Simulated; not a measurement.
# Collinear magnetic orders of GaFe3

A self-consistent run ends on one state, which hangs on the start. Several orders of GaFe3 are therefore started and their energies compared.

Calculated with an electronic-structure code; PBEsol; plane-wave spin-polarised DFT, collinear, default PAW files, self-consistent single point.

## Step 1: Starting point

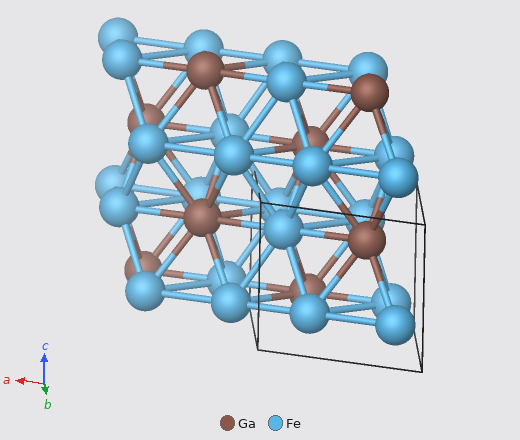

Start, viewed from a free direction; gallium brown, iron blue. 2×1×2 cells are drawn.

## Step 2: Order 1, typed as ferro ++++++

The first start has every moment pointing the same way.

The input, input.yaml:

```yaml
crystal:
  lattice:
    - [5.1636928254, 0.0, 0.0]
    - [-2.5818464127, 4.4718891642, 0.0]
    - [0.0, 0.0, 4.21834133]
  atoms:
    - { symbol: Ga, position: [0.33333333, 0.66666667, 0.75] }
    - { symbol: Ga, position: [0.66666667, 0.33333333, 0.25] }
    - { symbol: Fe, position: [0.8402868, 0.1597132, 0.75], spin: 2.8 }
    - { symbol: Fe, position: [0.8402868, 0.68057361, 0.75], spin: 2.8 }
    - { symbol: Fe, position: [0.31942639, 0.1597132, 0.75], spin: 2.8 }
    - { symbol: Fe, position: [0.1597132, 0.8402868, 0.25], spin: 2.8 }
    - { symbol: Fe, position: [0.1597132, 0.31942639, 0.25], spin: 2.8 }
    - { symbol: Fe, position: [0.68057361, 0.8402868, 0.25], spin: 2.8 }
magnetization:
  spin_polarized: true
kpoints:
  mp_grid: { grid: [8, 8, 8] }
hamiltonian:
  xc: pbesol
scf:
  occupations: { method: fermi_dirac, width: 0.1 }
  lower_state_search: "off"
checkpoint:
  write: ground.run
  compress: false
  write_wavefunctions: false
  write_every: 100000
```

Run with:

```console
> dft run input.yaml --threads 4 --pin off --max-ram 8192MiB --backend cpu --events-out ev --progress --plain --runs-dir out
```

Numbers of over 12 decimals in the logs are rounded to 6 here.

What it wrote:

```text
Engine: dft, aarch64-unknown-linux-gnu
Pseudopotentials: kind: paw
Pseudopotential: Ga, paw, valence charge 13, recommended cutoff 420 eV (normal), Ga.paw
Pseudopotential: Fe, paw, valence charge 16, recommended cutoff 420 eV (normal), Fe.paw
Functional definition: PBEsol
  exchange = pbesol_x
  correlation = pbesol_c
Crystal: 8 atoms, lattice volume = 97.408 Å³
Basis set: ecut = 420 eV, 1881 PW (Γ)
Bands: 84, of which v1, the nominal top of the filled ones, is band 61 counted from 1 (60 counted from 0)
Symmetry: 24 space group operations
Space group: P63/mmc (ITA 194), of the structure as read, at distance tolerance 4.6e-5 Å
Magnetic group: BNS 194.263 (UNI 1493), of the structure as read, at distance tolerance 4.6e-5 Å
k-points: 50 of 512
Non-local potential: Ga, projectors of the file, l = 0: 2, l = 1: 2, l = 2: 3, l = 3: 1
Non-local potential: Fe, projectors of the file, l = 0: 3, l = 1: 2, l = 2: 3, l = 3: 1
PAW form: soft (Blöchl's): semilocal exchange-correlation on the pseudo side does not see the compensation charge
PAW frozen core: Ga, regenerated for the run's functional, and the local potential with it (the file was generated under x = pbe(κ = 0.804, μ = 0.219515), c = pbe(β = 0.066725))
PAW frozen core: Fe, regenerated for the run's functional, and the local potential with it (the file was generated under x = pbe(κ = 0.804, μ = 0.219515), c = pbe(β = 0.066725))
PAW one-centre angular grid: Ga, 590 points (default); XC on 64 Gauss nodes
PAW one-centre angular grid: Fe, 590 points (default); XC on 64 Gauss nodes
Initial density: superposition of atomic densities (chi_scale 0.1, normalization cell)
Starting moments: Σ|m| = 16.8 μB on 6 of 8 sites
Initial wavefunctions: pseudopotential atomic-orbital guess
Functional: x = pbesol(κ = 0.804, μ = 0.123457), c = pbesol(β = 0.046)
SCF iter   1: F=—  HF=-34180.770798 eV  |F-HF|=—  |Δ(HF+E_count)|=         —  Δρ=4.23e-2 (↑4.23e-2 ↓3.71e-2)  dr2=3.81e0  dr2_m=8.81e-1  M=13.679 μB ∫|m|=14.199 μB  β_m=0.30  ethr=3.10e-3  ⟨swp⟩=5.2  Hψ=26641  notcnv=0  defer=136
preconditioner: auto → Kerker (q_TF=auto, 2.833 Å⁻¹)  [metal: Δε(μ)=0.001 eV  Ē_g=10.687 eV  σ=0.100 eV  W_gap=0.00  n_scr=32 (ndim 8)  ℏωp=32.4 eV  f_vac=0.000  D(μ)=4.69/eV (n_scr^D=44)]
spin=Collinear: Kerker preconditioning applied to the charge; magnetization (m = ρ↑ − ρ↓) channel mixes plain (no charge-response kernel on spin).
SCF iter   2: F=—  HF=-34180.703758 eV  |F-HF|=—  |Δ(HF+E_count)|=   6.70e-2  Δρ=3.15e-2 (↑3.15e-2 ↓2.77e-2)  dr2=2.29e0  dr2_m=4.72e-1  M=13.545 μB ∫|m|=14.185 μB  β_m=0.30  ethr=3.10e-3  ⟨swp⟩=2.0  Hψ=10870  notcnv=0  defer=743
SCF iter   3: F=—  HF=-34180.253927 eV  |F-HF|=—  |Δ(HF+E_count)|=   4.50e-1  Δρ=1.77e-2 (↑1.48e-2 ↓1.77e-2)  dr2=1.40e-1  dr2_m=2.13e-1  M=13.507 μB ∫|m|=14.238 μB  β_m=0.30  ethr=1.88e-3  ⟨swp⟩=2.3  Hψ=12988  notcnv=0  defer=750
SCF iter   4: F=—  HF=-34180.335684 eV  |F-HF|=—  |Δ(HF+E_count)|=   8.18e-2  Δρ=1.30e-2 (↑1.11e-2 ↓1.30e-2)  dr2=3.47e-2  dr2_m=1.20e-1  M=13.430 μB ∫|m|=14.231 μB  β_m=0.30  ethr=1.15e-4  ⟨swp⟩=2.1  Hψ=14851  notcnv=0  defer=734
SCF iter   5: F=—  HF=-34180.402521 eV  |F-HF|=—  |Δ(HF+E_count)|=   6.68e-2  Δρ=9.47e-3 (↑8.47e-3 ↓9.47e-3)  dr2=5.99e-3  dr2_m=6.85e-2  M=13.372 μB ∫|m|=14.226 μB  β_m=0.30  ethr=2.84e-5  ⟨swp⟩=2.0  Hψ=12027  notcnv=0  defer=734
SCF iter   6: F=—  HF=-34180.439735 eV  |F-HF|=—  |Δ(HF+E_count)|=   3.72e-2  Δρ=6.91e-3 (↑6.91e-3 ↓6.55e-3)  dr2=7.28e-4  dr2_m=4.01e-2  M=13.321 μB ∫|m|=14.216 μB  β_m=0.30  ethr=4.91e-6  ⟨swp⟩=2.1  Hψ=12369  notcnv=0  defer=734
SCF iter   7: F=—  HF=-34180.463007 eV  |F-HF|=—  |Δ(HF+E_count)|=   2.33e-2  Δρ=5.23e-3 (↑5.23e-3 ↓5.08e-3)  dr2=3.94e-4  dr2_m=2.36e-2  M=13.280 μB ∫|m|=14.207 μB  β_m=0.30  ethr=5.97e-7  ⟨swp⟩=2.2  Hψ=14086  notcnv=0  defer=734
Mixer restart at iter 7: flushing history
spin-set hold released at iteration 7 (site moments contracting): the magnetisation degrees of freedom join the quasi-Newton model from the next iteration; the mixer history was flushed
SCF iter   8: F=—  HF=-34180.475883 eV  |F-HF|=—  |Δ(HF+E_count)|=   1.29e-2  Δρ=4.03e-3 (↑4.03e-3 ↓3.92e-3)  dr2=3.00e-4  dr2_m=1.40e-2  M=13.249 μB ∫|m|=14.199 μB  β_m=0.65  ethr=3.23e-7  ⟨swp⟩=2.1  Hψ=13830  notcnv=0  defer=734
SCF iter   9: F=—  HF=-34180.492462 eV  |F-HF|=—  |Δ(HF+E_count)|=   1.66e-2  Δρ=4.73e-4 (↑4.73e-4 ↓4.53e-4)  dr2=4.76e-5  dr2_m=1.67e-4  M=13.143 μB ∫|m|=14.163 μB  β_m=0.82  ethr=2.46e-7  ⟨swp⟩=2.8  Hψ=14570  notcnv=0  defer=734
SCF iter  10: F=—  HF=-34180.492588 eV  |F-HF|=—  |Δ(HF+E_count)|=   1.26e-4  Δρ=2.15e-4 (↑1.74e-4 ↓2.15e-4)  dr2=3.02e-5  dr2_m=2.02e-5  M=13.132 μB ∫|m|=14.152 μB  β_m=0.75  ethr=3.90e-8  ⟨swp⟩=3.2  Hψ=13120  notcnv=0  defer=734
SCF iter  11: F=—  HF=-34180.492533 eV  |F-HF|=—  |Δ(HF+E_count)|=   5.55e-5  Δρ=1.00e-4 (↑6.14e-5 ↓1.00e-4)  dr2=6.58e-6  dr2_m=4.47e-6  M=13.128 μB ∫|m|=14.147 μB  β_m=0.86  ethr=2.47e-8  ⟨swp⟩=3.0  Hψ=12088  notcnv=0  defer=734
SCF iter  12: F=—  HF=-34180.492534 eV  |F-HF|=—  |Δ(HF+E_count)|=   1.29e-6  Δρ=6.70e-5 (↑6.70e-5 ↓1.70e-5)  dr2=2.11e-6  dr2_m=1.22e-6  M=13.127 μB ∫|m|=14.144 μB  β_m=0.88  ethr=5.39e-9  ⟨swp⟩=2.0  Hψ=11341  notcnv=0  defer=734
SCF iter  13: F=—  HF=-34180.492535 eV  |F-HF|=—  |Δ(HF+E_count)|=   6.28e-7  Δρ=3.52e-5 (↑3.32e-5 ↓3.52e-5)  dr2=3.11e-6  dr2_m=6.18e-8  M=13.127 μB ∫|m|=14.143 μB  β_m=0.74  ethr=1.73e-9  ⟨swp⟩=2.1  Hψ=13669  notcnv=0  defer=734
SCF iter  14: F=—  HF=-34180.492534 eV  |F-HF|=—  |Δ(HF+E_count)|=   5.96e-7  Δρ=9.29e-6 (↑5.71e-6 ↓9.29e-6)  dr2=1.25e-7  dr2_m=1.29e-8  M=13.127 μB ∫|m|=14.143 μB  β_m=0.87  ethr=1.73e-9  ⟨swp⟩=2.0  Hψ=9911  notcnv=0  defer=734
SCF iter  15: F=-34180.492534 eV  HF=-34180.492534 eV  |F-HF|=2.47e-8  |Δ(HF+E_count)|=   1.13e-8  Δρ=4.08e-6 (↑2.44e-6 ↓4.08e-6)  dr2=2.79e-8  dr2_m=1.59e-9  M=13.127 μB ∫|m|=14.143 μB  ethr=8.20e-11  ⟨swp⟩=3.0  Hψ=16546  notcnv=0
SCF 1 converged in 15 iterations: F = -34180.492534 eV  dr2 = 2.79e-8
  greatest PAW one-centre occupation: 1.002 electrons in one spin orbital (limit 2), on the Fe atom at site 7 (counted from 0), in its partial waves of l = 1
SCF converged after 15 iterations
Magnetization: 13.1265 μB (67.5633 up, 54.4367 down)
Absolute magnetization: 14.1289 μB (∫|ρ↑−ρ↓|, with the PAW one-centre terms)
Spin contamination: 0.2577 ħ² per cell (⟨S²⟩ above its minimum at these occupations)
Per-site moments (μB) at R_I (Å): [(-0.102468, 1.065321), (-0.102468, 1.065321), (2.235518, 1.020578), (2.235518, 1.020578), (2.235518, 1.020578), (2.235518, 1.020578), (2.235518, 1.020578), (2.235518, 1.020578)]
Free energy (F): -34180.492534 eV
Harris-Foulkes:  -34180.492534 eV  (|F-HF|=2.47e-8)
Internal energy: -34180.311937 eV  (E = F + TS)
E sigma→0 (E₀):  -34180.402236 eV
Entropy (-TS):   -0.180597 eV (-22.575 meV/atom)
Fermi energy:    16.852144 eV
--- Per-component energies (eV) ---
  E_band       = -1313.027921
  E_kinetic    = 2338.467863
  E_local      = -16073.708343  (includes V_loc(G=0)·N_el)
  E_nonlocal   = 2175.139074
  E_hartree    = 6941.524095
  E_xc         = -840.738022
  E_vxc        = -1026.111299  (∫ρ·V_xc dr)
  E_paw        = -11910.452962  (= ΣΔE_a)
  E_vpaw       = -2609.845498  (= ΣTr[D̂ρ^β])
  E_aug_tail   = 0.004780  (compensation charges beyond the density's cutoff)
  E_ewald      = -16813.349588
  E_core_change = 2.801166  (= ΣΔE_core)
  E_smearing   = -0.180597  (= −TS)
  E_closure    = -0.000000  (closes the sum)
  Σ components = -34180.492534   (vs F -34180.492534, Δ=0.00e0)
```

It took 21 s on 4 threads of Arm Neoverse V1, shared host; peak memory 0.84 GiB.

Site moment by atom:

```csv
atom,site moment (μB)
Ga1,-0.10
Ga2,-0.10
Fe3,2.24
Fe4,2.24
Fe5,2.24
Fe6,2.24
Fe7,2.24
Fe8,2.24
```

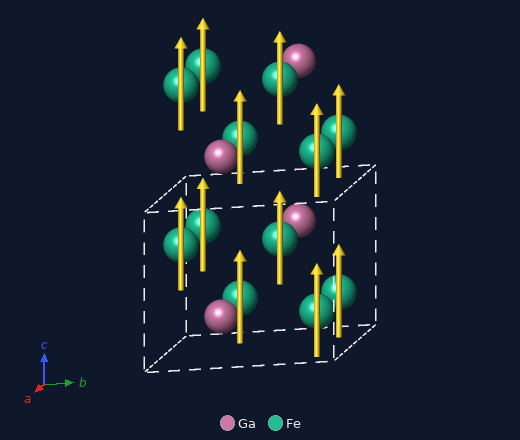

Site moment as arrows, the longest 2.24 μB. Up and down stand for the sign. Arrows give size and sign along the axis of quantisation, drawn up and down the page. 1×1×2 cells are drawn.

The run ends ferromagnetic, with moments up to 2.24 μB.

## Step 3: Run 2 (antiferro ++−−−+)

Opposed moments come next; the k mesh has the same density, so that energies compare.

input.yaml, the sections that differ from step 2:

```yaml
crystal:
  lattice:
    - [5.1636928254, 0.0, 0.0]
    - [-2.5818464127, 4.4718891642, 0.0]
    - [0.0, 0.0, 4.21834133]
  atoms:
    - { symbol: Ga, position: [0.33333333, 0.66666667, 0.75] }
    - { symbol: Ga, position: [0.66666667, 0.33333333, 0.25] }
    - { symbol: Fe, position: [0.8402868, 0.1597132, 0.75], spin: 2.8 }
    - { symbol: Fe, position: [0.8402868, 0.68057361, 0.75], spin: 2.8 }
    - { symbol: Fe, position: [0.31942639, 0.1597132, 0.75], spin: -2.8 }
    - { symbol: Fe, position: [0.1597132, 0.8402868, 0.25], spin: -2.8 }
    - { symbol: Fe, position: [0.1597132, 0.31942639, 0.25], spin: -2.8 }
    - { symbol: Fe, position: [0.68057361, 0.8402868, 0.25], spin: 2.8 }
# magnetization, kpoints, hamiltonian, scf, checkpoint: as in step 2
```

What it wrote:

```text
[...]
Crystal: 8 atoms, lattice volume = 97.408 Å³
Basis set: ecut = 420 eV, 1881 PW (Γ)
Bands: 84, of which v1, the nominal top of the filled ones, is band 61 counted from 1 (60 counted from 0)
Symmetry: 4 space group operations
[...]
k-points: 105 of 512 (time reversal used)
[...]
Starting moments: Σ|m| = 16.8 μB on 6 of 8 sites
Starting magnetic order: antiferromagnet; an inversion exchanges its spin sublattices: spin-degenerate at every k-point
[...]
iter 1 solved again at ethr=2.90e-3 eV; its pass at ethr=3.10e-3 eV (dr2=3.53e0 eV) is discarded
[...]
SCF iter  26: F=-34179.466681 eV  HF=-34179.466681 eV  |F-HF|=9.27e-8  |Δ(HF+E_count)|=   4.39e-9  Δρ=6.14e-6 (↑6.14e-6 ↓3.92e-6)  dr2=9.32e-8  dr2_m=3.83e-9  M=0.000 μB ∫|m|=11.831 μB  ethr=8.20e-11  ⟨swp⟩=2.0  Hψ=31110  notcnv=0
SCF 1 converged in 26 iterations: F = -34179.466681 eV  dr2 = 9.32e-8
[...]
SCF converged after 26 iterations
Magnetization: 0.0000 μB (61.0000 up, 61.0000 down)
Absolute magnetization: 11.8362 μB (∫|ρ↑−ρ↓|, with the PAW one-centre terms)
[...]
Per-site moments (μB) at R_I (Å): [(-0.000893136, 1.065321), (0.000892656, 1.065321), (1.886731, 1.020578), (1.886731, 1.020578), (-1.887480, 1.020578), (-1.886715, 1.020578), (-1.886715, 1.020578), (1.887459, 1.020578)]
Free energy (F): -34179.466681 eV
[...]
Internal energy: -34179.118841 eV  (E = F + TS)
E sigma→0 (E₀):  -34179.292761 eV
Entropy (-TS):   -0.347840 eV (-43.480 meV/atom)
Fermi energy:    16.892736 eV
[...]
```

Run time: 1.9 min. Hardware: 4 threads; peak memory 1.4 GiB; 7.6 min of CPU time.

Site moment by atom:

| atom | site moment (μB) |
| --- | --- |
| Ga1 | 0.00 |
| Ga2 | 0.00 |
| Fe3 | 1.89 |
| Fe4 | 1.89 |
| Fe5 | -1.89 |
| Fe6 | -1.89 |
| Fe7 | -1.89 |
| Fe8 | 1.89 |

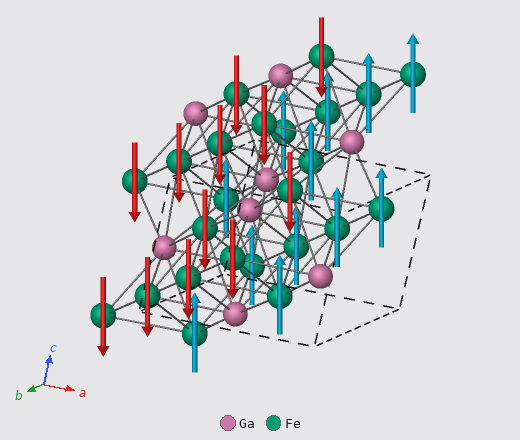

Site moment as arrows, the longest 1.89 μB. Up and down stand for the sign. Arrows give size and sign along the axis of quantisation, drawn up and down the page. The two directions have two colours. 1×2×2 cells are drawn.

The run ends antiferromagnetic, with moments up to 1.89 μB, 128 meV an atom above the first run in free energy.

## Step 4: Run 3 (antiferro +++−−−)

The density is converged from the given moments; the state reached depends on that start.

input.yaml, the sections that differ from step 3:

```yaml
crystal:
  lattice:
    - [5.1636928254, 0.0, 0.0]
    - [-2.5818464127, 4.4718891642, 0.0]
    - [0.0, 0.0, 4.21834133]
  atoms:
    - { symbol: Ga, position: [0.33333333, 0.66666667, 0.75] }
    - { symbol: Ga, position: [0.66666667, 0.33333333, 0.25] }
    - { symbol: Fe, position: [0.8402868, 0.1597132, 0.75], spin: 2.8 }
    - { symbol: Fe, position: [0.8402868, 0.68057361, 0.75], spin: 2.8 }
    - { symbol: Fe, position: [0.31942639, 0.1597132, 0.75], spin: 2.8 }
    - { symbol: Fe, position: [0.1597132, 0.8402868, 0.25], spin: -2.8 }
    - { symbol: Fe, position: [0.1597132, 0.31942639, 0.25], spin: -2.8 }
    - { symbol: Fe, position: [0.68057361, 0.8402868, 0.25], spin: -2.8 }
# magnetization, kpoints, hamiltonian, scf, checkpoint: as in step 3
```

What it wrote:

```text
[...]
Crystal: 8 atoms, lattice volume = 97.408 Å³
Basis set: ecut = 420 eV, 1881 PW (Γ)
Bands: 84, of which v1, the nominal top of the filled ones, is band 61 counted from 1 (60 counted from 0)
Symmetry: 12 space group operations
[...]
k-points: 50 of 512 (time reversal used)
[...]
Starting moments: Σ|m| = 16.8 μB on 6 of 8 sites
[...]
Per-site moments (μB) at R_I (Å): [(-0.013460, 1.065321), (0.013454, 1.065321), (1.867364, 1.020578), (1.867364, 1.020578), (1.867364, 1.020578), (-1.867227, 1.020578), (-1.867227, 1.020578), (-1.867227, 1.020578)]
Free energy (F): -34179.622131 eV
[...]
Internal energy: -34179.291480 eV  (E = F + TS)
E sigma→0 (E₀):  -34179.456805 eV
Entropy (-TS):   -0.330651 eV (-41.331 meV/atom)
Fermi energy:    16.914082 eV
[...]
[key lines of the parts left out:]
SCF converged after 18 iterations
Magnetization: 0.0004 μB (61.0002 up, 60.9998 down)
```

The job ended after 45 s (4 threads; peak memory 0.86 GiB).

Site moment by atom:

| atom | site moment (μB) |
| --- | --- |
| Ga1 | -0.01 |
| Ga2 | 0.01 |
| Fe3 | 1.87 |
| Fe4 | 1.87 |
| Fe5 | 1.87 |
| Fe6 | -1.87 |
| Fe7 | -1.87 |
| Fe8 | -1.87 |

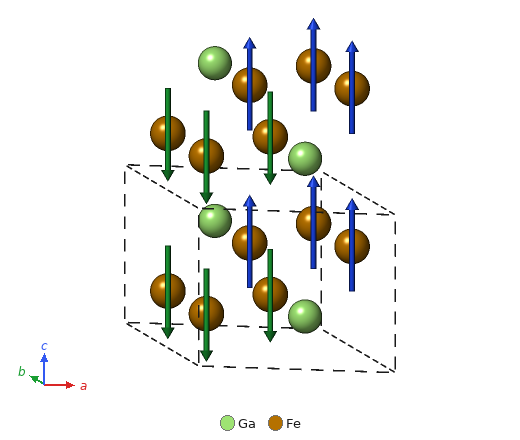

Site moment as arrows, the longest 1.87 μB. Up and down stand for the sign. Arrows give size and sign along the axis of quantisation, drawn up and down the page. The two directions have two colours. 1×1×2 cells are drawn.

The run ends antiferromagnetic, with moments up to 1.87 μB, 109 meV an atom above the first run in free energy.

## Step 5: Order 4, typed as antiferro q=(0,0,1/2) +−+−+−+−+−−+

Wavevectors q are in fractions of the reciprocal vectors of the first cell as typed.

The cell is doubled to 16 atoms to hold this order.

The input, input.yaml:

```yaml
crystal:
  lattice:
    - [5.1636928254, 0.0, 0.0]
    - [-2.5818464127, 4.4718891642, 0.0]
    - [0.0, 0.0, 8.43668266]
  atoms:
    - { symbol: Ga, position: [0.33333333, 0.66666667, 0.375] }
    - { symbol: Ga, position: [0.33333333, 0.66666667, 0.875] }
    - { symbol: Ga, position: [0.66666667, 0.33333333, 0.125] }
    - { symbol: Ga, position: [0.66666667, 0.33333333, 0.625] }
    - { symbol: Fe, position: [0.8402868, 0.1597132, 0.375], spin: 2.8 }
    - { symbol: Fe, position: [0.8402868, 0.1597132, 0.875], spin: -2.8 }
    - { symbol: Fe, position: [0.8402868, 0.68057361, 0.375], spin: 2.8 }
    - { symbol: Fe, position: [0.8402868, 0.68057361, 0.875], spin: -2.8 }
    - { symbol: Fe, position: [0.31942639, 0.1597132, 0.375], spin: 2.8 }
    - { symbol: Fe, position: [0.31942639, 0.1597132, 0.875], spin: -2.8 }
    - { symbol: Fe, position: [0.1597132, 0.8402868, 0.125], spin: 2.8 }
    - { symbol: Fe, position: [0.1597132, 0.8402868, 0.625], spin: -2.8 }
    - { symbol: Fe, position: [0.1597132, 0.31942639, 0.125], spin: 2.8 }
    - { symbol: Fe, position: [0.1597132, 0.31942639, 0.625], spin: -2.8 }
    - { symbol: Fe, position: [0.68057361, 0.8402868, 0.125], spin: -2.8 }
    - { symbol: Fe, position: [0.68057361, 0.8402868, 0.625], spin: 2.8 }
magnetization:
  spin_polarized: true
kpoints:
  mp_grid: { grid: [8, 8, 4] }
hamiltonian:
  xc: pbesol
scf:
  occupations: { method: fermi_dirac, width: 0.1 }
  lower_state_search: "off"
checkpoint:
  write: ground.run
  compress: false
  write_wavefunctions: false
  write_every: 100000
```

What it wrote:

```text
[...]
Crystal: 16 atoms, lattice volume = 194.815 Å³
Basis set: ecut = 420 eV, 3791 PW (Γ)
Bands: 167, of which v1, the nominal top of the filled ones, is band 122 counted from 1 (121 counted from 0)
Symmetry: 2 space group operations
[...]
k-points: 78 of 256 (time reversal used)
[...]
Starting moments: Σ|m| = 33.6 μB on 12 of 16 sites
[...]
Free energy (F): -68359.428324 eV
[...]
Internal energy: -68358.791433 eV  (E = F + TS)
E sigma→0 (E₀):  -68359.109879 eV
Entropy (-TS):   -0.636891 eV (-39.806 meV/atom)
Fermi energy:    16.921616 eV
[...]
[key lines of the parts left out:]
SCF converged after 28 iterations
Magnetization: 0.0000 μB (122.0000 up, 122.0000 down)
```

Run time: 3.2 min. Hardware: 4 threads; peak memory 2.9 GiB.

The run ends antiferromagnetic, with moments up to 2.07 μB, 97.3 meV an atom above the first run in free energy.

[end of part 1 of 2]

[Logs and program files are shortened in this print: banners, set-up blocks, solver, clock and traceback lines can be left out without a mark of their own.]

[Logs are printed without paths, hosts, clocks, repeated set-up lines and the standing remarks that a program may print on its own settings, such as how far it seeks lower states.]

[Hosts, paths, dates, database ids (printed as entryN), source tags and the programs' standing remarks are cut or masked in the printed files.]

[Where a cell is said to come from a database of computed structures, the database is the Materials Project.]
